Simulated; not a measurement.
## Geometry relaxation of ZrVSi (part 1 of 3)

- system: ZrVSi (P4/nmm, 6 atoms in the cell)
- method: DFT, r2SCAN, PAW with the program's default frozen-core files, scalar-relativistic, spin-polarised

The structure derives from an entry of the Crystallography Open Database. It belongs to a series of runs on one base structure; here: product relaxed, PAW files.

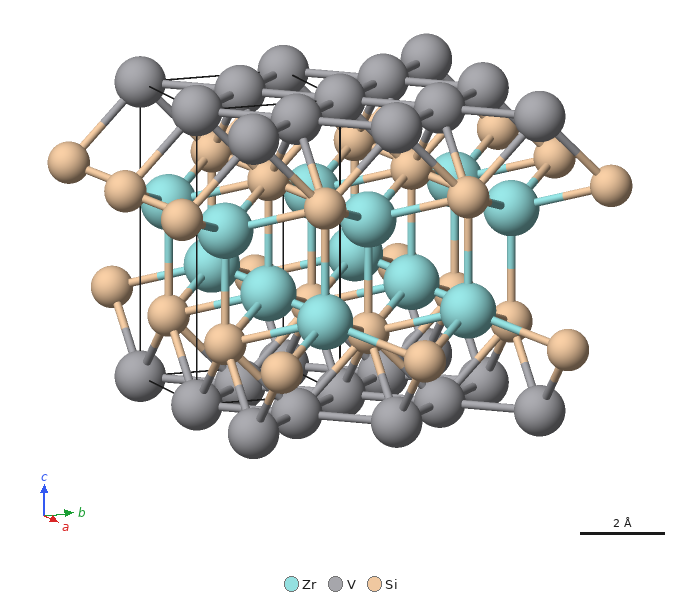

Fig. 1: The structure as given in the input (ball-and-stick view of the cell of the calculation, repeated 2 × 2 × 1, seen slightly off an axis; bonded neighbours outside the cell are drawn too). Near neighbours in the crystal (not all of them lie inside the picture): Zr has 5 Si at 2.72 to 2.78 Å; V has 4 Si at 2.61 Å and 4 V at 2.61 Å; Si has 4 V at 2.61 Å and 5 Zr at 2.72 to 2.78 Å.

Input file
```yaml
crystal:
  lattice:
    - [3.695, 0.0, 0.0]
    - [0.0, 3.695, 0.0]
    - [0.0, 0.0, 7.212]
  atoms:
    - { symbol: Zr, position: [0.5, 0.0, 0.64] }
    - { symbol: Zr, position: [0.0, 0.5, 0.36] }
    - { symbol: V, position: [0.0, 0.0, 0.0], spin: 1.5 }
    - { symbol: V, position: [0.5, 0.5, 0.0], spin: 1.5 }
    - { symbol: Si, position: [0.5, 0.0, 0.255] }
    - { symbol: Si, position: [0.0, 0.5, 0.745] }
magnetization:
  spin_polarized: true
kpoints:
  mp_grid: { grid: [9, 9, 5] }
scf:
  occupations: { method: fermi_dirac, width: 0.05 }
hamiltonian:
  xc: r2scan
  pseudopotentials: { kind: paw }
output:
  forces: true
  stress: true
  eigenvalues: true
relax:
  f_tol: 0.005
  max_steps: 50
  cell: {}
```

Hardware: 2 threads of Arm Neoverse V2, 24 GiB of memory available, shared host.

Launched with:
```bash
dft run input.yaml --threads 2 --pin off --max-ram 5120MiB --backend cpu --events-out ev --progress --plain --runs-dir out
```

Output
```
Engine: dft, aarch64-unknown-linux-gnu
Pseudopotentials: kind: paw
Pseudopotential: Zr, paw, valence charge 12, recommended cutoff 500 eV (meta_gga), Zr.paw
Pseudopotential: V, paw, valence charge 13, recommended cutoff 500 eV (meta_gga), V.paw
Pseudopotential: Si, paw, valence charge 4, recommended cutoff 500 eV (meta_gga), Si.paw
Functional definition: r2SCAN
  parameter k0 = 0.174
  parameter k1 = 0.065
  parameter a1 = 4.9479
  exchange = r2scan_x(k0 = k0, k1 = k1, a1 = a1)
  correlation = r2scan_c
Crystal: 6 atoms, lattice volume = 98.466 Å³
Basis set: ecut = 500 eV, 2499 PW (Γ), exchange–correlation on 108×108×216 points (64 copies of the dense FFT grid, shifted against one another)
Bands: 37, of which v1, the nominal top of the filled ones, is band 29 counted from 1 (28 counted from 0)
Symmetry: 16 space group operations
Space group: P4/nmm (ITA 129), of the structure as read, at distance tolerance 4.6e-5 Å
Magnetic group: BNS 129.411 (UNI 1071), of the structure as read, at distance tolerance 4.6e-5 Å
k-points: 45 of 405
Non-local potential: Zr, projectors of the file, l = 0: 3, l = 1: 2, l = 2: 2, l = 3: 2
Non-local potential: V, projectors of the file, l = 0: 3, l = 1: 2, l = 2: 3, l = 3: 1
Non-local potential: Si, projectors of the file, l = 0: 2, l = 1: 2, l = 2: 2
PAW form: soft (Blöchl's): semilocal exchange-correlation on the pseudo side does not see the compensation charge
PAW frozen core: Zr, regenerated for the run's functional (the file was generated under x = pbe(κ = 0.804, μ = 0.2195149727645171), c = pbe(β = 0.06672455060314922))
PAW frozen core: V, regenerated for the run's functional (the file was generated under x = pbe(κ = 0.804, μ = 0.2195149727645171), c = pbe(β = 0.06672455060314922))
PAW frozen core: Si, regenerated for the run's functional (the file was generated under x = pbe(κ = 0.804, μ = 0.2195149727645171), c = pbe(β = 0.06672455060314922))
PAW one-centre angular grid: Zr, 590 points (default); XC on 160 Gauss nodes
PAW one-centre angular grid: V, 590 points (default); XC on 160 Gauss nodes
PAW one-centre angular grid: Si, 302 points (default); XC on 160 Gauss nodes
Initial density: superposition of atomic densities (chi_scale 0.1, normalization cell)
Starting moments: Σ|m| = 3 μB on 2 of 6 sites
Initial wavefunctions: pseudopotential atomic-orbital guess
Functional: x = r2scan, c = r2scan; τ floored in thin density (d = 2e-4 eV/Å³)
SCF iter   1: F=—  HF=-15507.277009 eV  |F-HF|=—  |Δ(HF+E_count)|=         —  Δρ=5.14e-2 (↑5.14e-2 ↓1.85e-2)  dr2=3.98e0  dr2_τ=3.64e-2  dr2_m=5.07e-1  M=1.678 μB ∫|m|=2.155 μB  β_m=0.68  ethr=3.10e-3  ⟨swp⟩=5.8  Hψ=12488  notcnv=0
Mixer restart at iter 1: flushing history
preconditioner: auto → Kerker (q_TF=auto, 2.498 Å⁻¹)  [metal: Δε(μ)=0.003 eV  Ē_g=5.595 eV  σ=0.050 eV  W_gap=0.02  n_scr=28 (ndim 8)  ℏωp=19.1 eV  f_vac=0.000  D(μ)=4.27/eV (n_scr^D=38)]
spin=Collinear: Kerker preconditioning applied to the charge; magnetization (m = ρ↑ − ρ↓) channel mixes plain (no charge-response kernel on spin).
SCF iter   2: F=—  HF=-15506.380400 eV  |F-HF|=—  |Δ(HF+E_count)|=   8.97e-1  Δρ=2.35e-2 (↑2.35e-2 ↓1.48e-2)  dr2=1.52e0  dr2_τ=5.25e-3  dr2_m=7.81e-2  M=1.518 μB ∫|m|=2.079 μB  β_m=1.00  ethr=3.10e-3  ⟨swp⟩=3.4  Hψ=7033  notcnv=0  defer=82  κ⁻¹=1.0e0(r=1)
SCF iter   3: F=—  HF=-15506.288047 eV  |F-HF|=—  |Δ(HF+E_count)|=   9.24e-2  Δρ=1.21e-2 (↑1.06e-2 ↓1.21e-2)  dr2=1.08e0  dr2_τ=3.26e-3  dr2_m=6.76e-3  M=1.298 μB ∫|m|=1.886 μB  β_m=1.00  ethr=2.61e-3  ⟨swp⟩=2.2  Hψ=4741  notcnv=0  defer=82  κ⁻¹=2.0e-2(r=2)
SCF iter   4: F=—  HF=-15506.810649 eV  |F-HF|=—  |Δ(HF+E_count)|=   5.23e-1  Δρ=7.80e-3 (↑7.56e-3 ↓7.80e-3)  dr2=6.52e-1  dr2_τ=8.76e-4  dr2_m=5.36e-3  M=1.038 μB ∫|m|=1.564 μB  β_m=1.00  ethr=1.85e-3  ⟨swp⟩=2.5  Hψ=4650  notcnv=0  defer=83  κ⁻¹=1.0e-2(r=3)
SCF iter   5: F=—  HF=-15506.942597 eV  |F-HF|=—  |Δ(HF+E_count)|=   1.32e-1  Δρ=5.22e-3 (↑5.22e-3 ↓4.01e-3)  dr2=1.65e-1  dr2_τ=1.08e-3  dr2_m=1.33e-3  M=0.587 μB ∫|m|=0.950 μB  β_m=1.00  ethr=1.12e-3  ⟨swp⟩=3.3  Hψ=5728  notcnv=0  defer=84  κ⁻¹=3.7e-3(r=4)
SCF iter   6: F=—  HF=-15507.115717 eV  |F-HF|=—  |Δ(HF+E_count)|=         —  Δρ=6.32e-3 (↑5.99e-3 ↓6.32e-3)  dr2=1.10e-2  dr2_τ=1.33e-3  dr2_m=3.29e-2  M=0.235 μB ∫|m|=0.440 μB  β_m=0.53  ethr=2.85e-4  ⟨swp⟩=2.6  Hψ=6838  notcnv=0  defer=107
Mixer restart at iter 6: flushing history
SCF iter   7: F=—  HF=-15507.117504 eV  |F-HF|=—  |Δ(HF+E_count)|=   1.79e-3  Δρ=5.01e-3 (↑5.01e-3 ↓4.42e-3)  dr2=6.14e-3  dr2_τ=4.20e-4  dr2_m=1.92e-2  M=0.163 μB ∫|m|=0.333 μB  β_m=0.49  ethr=1.89e-5  ⟨swp⟩=2.2  Hψ=4675  notcnv=0  defer=98  κ⁻¹=1.0e0(r=1)
SCF iter   8: F=—  HF=-15507.118695 eV  |F-HF|=—  |Δ(HF+E_count)|=   1.19e-3  Δρ=1.76e-3 (↑1.76e-3 ↓7.78e-4)  dr2=2.30e-3  dr2_τ=2.87e-5  dr2_m=1.23e-3  M=0.045 μB ∫|m|=0.129 μB  β_m=0.30  ethr=1.06e-5  ⟨swp⟩=2.2  Hψ=6393  notcnv=0  defer=98  κ⁻¹=3.7e-2(r=2)
SCF iter   9: F=—  HF=-15507.120457 eV  |F-HF|=—  |Δ(HF+E_count)|=   1.76e-3  Δρ=6.00e-4 (↑5.69e-4 ↓6.00e-4)  dr2=2.17e-4  dr2_τ=1.25e-5  dr2_m=2.54e-4  M=0.021 μB ∫|m|=0.068 μB  β_m=0.36  ethr=3.96e-6  ⟨swp⟩=2.0  Hψ=6321  notcnv=0  defer=96  κ⁻¹=4.9e-3(r=3)
SCF iter  10: F=—  HF=-15507.120895 eV  |F-HF|=—  |Δ(HF+E_count)|=   4.38e-4  Δρ=2.79e-4 (↑2.79e-4 ↓2.15e-4)  dr2=6.80e-5  dr2_τ=1.85e-6  dr2_m=3.46e-5  M=0.001 μB ∫|m|=0.026 μB  β_m=0.30  ethr=3.74e-7  ⟨swp⟩=2.1  Hψ=6089  notcnv=0  defer=96  κ⁻¹=6.2e-4(r=4)
SCF iter  11: F=—  HF=-15507.121436 eV  |F-HF|=—  |Δ(HF+E_count)|=   5.41e-4  Δρ=1.25e-4 (↑1.25e-4 ↓9.82e-5)  dr2=2.26e-5  dr2_τ=4.12e-7  dr2_m=8.85e-6  M=0.001 μB ∫|m|=0.013 μB  β_m=0.65  ethr=1.17e-7  ⟨swp⟩=2.1  Hψ=6128  notcnv=0  defer=93  κ⁻¹=1.1e-4(r=5)
SCF iter  12: F=—  HF=-15507.121521 eV  |F-HF|=—  |Δ(HF+E_count)|=   8.50e-5  Δρ=1.15e-4 (↑1.15e-4 ↓7.53e-5)  dr2=1.29e-5  dr2_τ=2.63e-7  dr2_m=7.07e-6  M=-0.003 μB ∫|m|=0.005 μB  β_m=1.00  ethr=3.90e-8  ⟨swp⟩=2.3  Hψ=6045  notcnv=0  defer=93  κ⁻¹=6.6e-5(r=6)
SCF iter  13: F=—  HF=-15507.121520 eV  |F-HF|=—  |Δ(HF+E_count)|=   7.82e-7  Δρ=4.41e-5 (↑4.41e-5 ↓4.01e-5)  dr2=9.09e-7  dr2_τ=5.72e-8  dr2_m=1.47e-6  M=-0.001 μB ∫|m|=0.002 μB  β_m=0.61  ethr=2.22e-8  ⟨swp⟩=2.0  Hψ=5981  notcnv=0  defer=93  κ⁻¹=1.6e-5(r=7)
SCF iter  14: F=—  HF=-15507.121521 eV  |F-HF|=—  |Δ(HF+E_count)|=   6.99e-7  Δρ=2.59e-5 (↑1.55e-5 ↓2.59e-5)  dr2=3.95e-7  dr2_τ=1.56e-8  dr2_m=3.37e-7  M=-0.001 μB ∫|m|=0.002 μB  β_m=1.00  ethr=1.57e-9  ⟨swp⟩=2.0  Hψ=5074  notcnv=0  defer=93  κ⁻¹=3.1e-6(r=8)
SCF iter  15: F=—  HF=-15507.121522 eV  |F-HF|=—  |Δ(HF+E_count)|=   4.02e-7  Δρ=9.85e-6 (↑3.99e-6 ↓9.85e-6)  dr2=1.60e-7  dr2_τ=1.92e-9  dr2_m=2.69e-8  M=-0.000 μB ∫|m|=0.001 μB  β_m=0.35  ethr=6.81e-10  ⟨swp⟩=2.0  Hψ=5957  notcnv=0  defer=93  κ⁻¹=1.1e-6(r=8)
SCF iter  16: F=—  HF=-15507.121522 eV  |F-HF|=—  |Δ(HF+E_count)|=   1.68e-7  Δρ=3.65e-6 (↑3.65e-6 ↓2.61e-6)  dr2=2.89e-8  dr2_τ=5.31e-10  dr2_m=3.55e-9  M=-0.000 μB ∫|m|=0.000 μB  β_m=0.32  ethr=2.77e-10  ⟨swp⟩=2.4  Hψ=5175  notcnv=0  defer=93  κ⁻¹=6.8e-7(r=8)
SCF iter  17: F=—  HF=-15507.121522 eV  |F-HF|=—  |Δ(HF+E_count)|=   2.94e-7  Δρ=1.25e-6 (↑1.25e-6 ↓9.31e-7)  dr2=1.74e-9  dr2_τ=4.58e-11  dr2_m=6.70e-10  M=0.000 μB ∫|m|=0.000 μB  β_m=0.42  ethr=4.98e-11  ⟨swp⟩=2.3  Hψ=6065  notcnv=0  defer=93  κ⁻¹=4.5e-7(r=8)
SCF iter  18: F=—  HF=-15507.121522 eV  |F-HF|=—  |Δ(HF+E_count)|=  3.82e-10  Δρ=9.35e-7 (↑9.23e-7 ↓9.35e-7)  dr2=2.35e-9  dr2_τ=2.37e-11  dr2_m=4.42e-10  M=0.000 μB ∫|m|=0.000 μB  β_m=1.00  ethr=2.99e-12  ⟨swp⟩=2.0  Hψ=5969  notcnv=0  defer=93  κ⁻¹=5.6e-6(r=8)
SCF iter  19: F=-15507.121522 eV  HF=-15507.121522 eV  |F-HF|=2.44e-10  |Δ(HF+E_count)|=   4.01e-9  Δρ=3.02e-7 (↑2.03e-7 ↓3.02e-7)  dr2=3.85e-10  dr2_τ=1.85e-12  dr2_m=1.61e-11  M=0.000 μB ∫|m|=0.000 μB  ethr=2.99e-12  ⟨swp⟩=6.2  Hψ=11744  notcnv=0
WARN: the starting moments were not kept: the SCF closed with an absolute magnetisation of 2.0e-5 μB, where they sum to 3 μB in size (2 sites). That is at most 0.1 of that sum. Measured as dr2_m measures the in/out step, that magnetisation stands 6.5e-11 eV from none, at or under the dr2_threshold of 1.0e-7 eV: it is no larger than a step whose dr2_m would equal this threshold. The system may hold no moment; this SCF shows only that its start led to no more than that. To try another start: raise the starting moments (crystal.atoms[].spin, magnetization.per_species, magnetization.initial_magnetization, or on a non-collinear deck that types none of these the spinor_matrix: blocks that start its atoms; where the total moment is fixed, keep their sum and leave initial_magnetization as it is; typed ones take the place of any that the run laid by itself, positive ones on a crystal's lanthanoids without a Hubbard term where scf.initial_density.shell_occupations: [] is typed) or, if the notice of its spin-set hold's release reads "site moments contracting" or "site moments show no strong build", lengthen the hold (scf.mixing.spin_hold: { on: { confirm: 4 } }). Each may lead to a state that holds a moment. A second SCF, from the converged charge density, with the starting moments and any scf.initial_density.shell_occupations laid on it anew, would have followed, and was not run: the deck does not ask for one (magnetization.retry_lost_moments is false, the default). To let it run, set magnetization.retry_lost_moments: true and run the deck again, where that key's refused combinations let it; where memory then withholds it, that run's warning says so.
SCF 1 converged in 19 iterations: F = -15507.121522 eV  dr2 = 3.85e-10
  greatest PAW one-centre occupation: 1.000 electrons in one spin orbital (limit 2), on the V atom at site 3 (counted from 0), in its partial waves of l = 1
relax step   1: F+E_penalty+E_count = -15507.12152197 eV  Δ(F+E_penalty+E_count) = +0.000e0 eV  max|allowed force component| = 9.446e-1 eV/Å  Δτ_max = 0.0000 Å  P = -1.427 GPa  Ω = 98.466 Å³  (19 SCF iters, dr2 threshold 1.00e-7 eV, accepted)
Crystal: 6 atoms, lattice volume = 99.116 Å³
Basis set: ecut = 500 eV, 2483 PW (Γ), exchange–correlation on 108×108×216 points (64 copies of the dense FFT grid, shifted against one another)
Initial density: handed on by an earlier stage of this run
Starting moments: Σ|m| = 3 μB on 2 of 6 sites; this step starts from the density that it was given
Initial wavefunctions: those handed on with the density
iter 1 solved again at ethr=9.44e-4 eV; its pass at ethr=3.10e-3 eV (dr2=5.48e-1 eV) is discarded
```

Time and hardware: the run behind this (6 atoms in its input) needed 4.5 min of wall time on 2 threads of Arm Neoverse V2. The machine was shared, and the program was a development build.
